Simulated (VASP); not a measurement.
# Electron bands of SnO

Romarchite (SnO) (space group P4/nmm, No. 129), with a = 3.897 Å and c = 4.967 Å. These bands were computed with PBEsol in VASP (8 × 8 × 6 k-points). Zero is the top of the valence band.

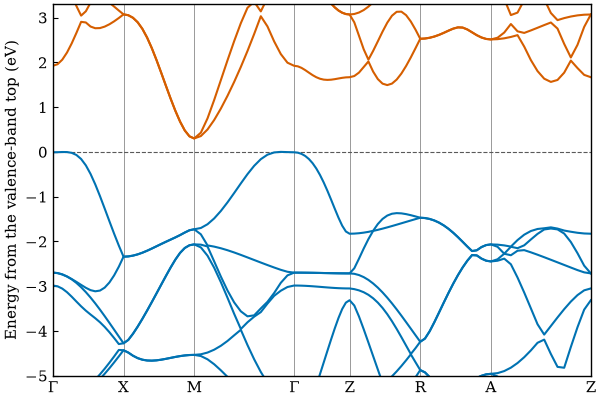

## Exercises

1. Where on the path does the valence band peak?
2. Where is the bottom of the conduction band?
3. Is the gap on this path direct, and how large is it?

## Answers

1. Between Γ and M (about 13 % of the way from Γ). Another maximum, between Γ and X (about 13 % of the way from Γ), lies only 3 meV lower.
2. At M.
3. Indirect, 0.30 eV; the smallest vertical gap is 1.92 eV.

No spin–orbit coupling is included, which for Sn changes the bands noticeably.

Measured cost: 65 s on 4 MPI ranks of AMD EPYC 9R14 (Zen 4), shared host (VASP, SCF and bands, PBEsol, SnO, 4 atoms, k-mesh 8×8×6, cutoff 520 eV).
